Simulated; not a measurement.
# MgO: holes along c and perpendicular to it

MgO (space group P6₃/mmc, No. 194), a = 3.494 Å and c = 4.194 Å. The plot compares the c axis with directions perpendicular to it, at 300 K. Bands from the unnamed code (PBEsol, 21 × 21 × 14 k-points) were interpolated to a fine mesh. Transport follows from them with one relaxation time τ for all states and with bands that stay as they are when carriers are added. The cell was relaxed with the same functional.

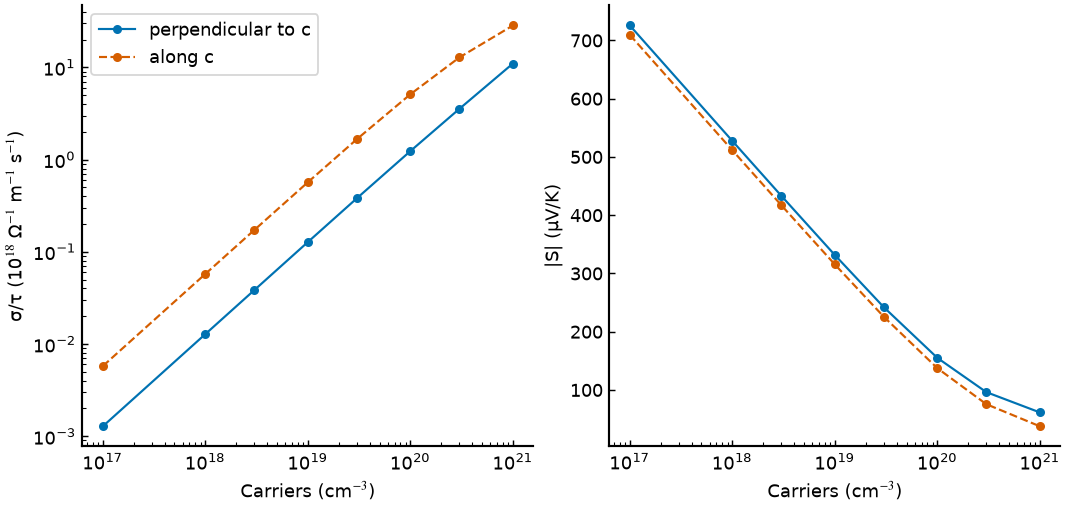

At 10²⁰ holes per cm³ σ/τ is 4.1 times as large along c as perpendicular to it, while |S| differs by 18 µV/K (155 perpendicular to c, 137 along it). That is typical of a band with unequal masses: the masses set the conductivity in each direction, while the Seebeck coefficient depends mainly on where the Fermi level lies. The ratio is that of σ/τ; a relaxation time that depends on direction would change it. MgO normally takes another structure (Fm3̄m).

Unless a measurement is named, the values are calculated.

Measured cost of this study's runs, whether or not they are used above (unnamed code, PBEsol, MgO, 4 atoms, cutoff 420 eV), all on 2 threads of Arm Neoverse N1, shared host:

| run | k-mesh | dense mesh | runs | wall time |
| --- | --- | --- | --- | --- |
| SCF | 6×6×4 | – | 1 | 0.97 s |
| cell relaxation | 9×9×6 | – | 2 | 4.3 to 13 s each |
| SCF, dense-mesh levels and bands, from a saved state | 9×9×6 | 21×21×14 | 1 | 14 s |
| SCF and states at listed k-points, from a saved state | 9×9×6 | – | 1 | 6.3 s |
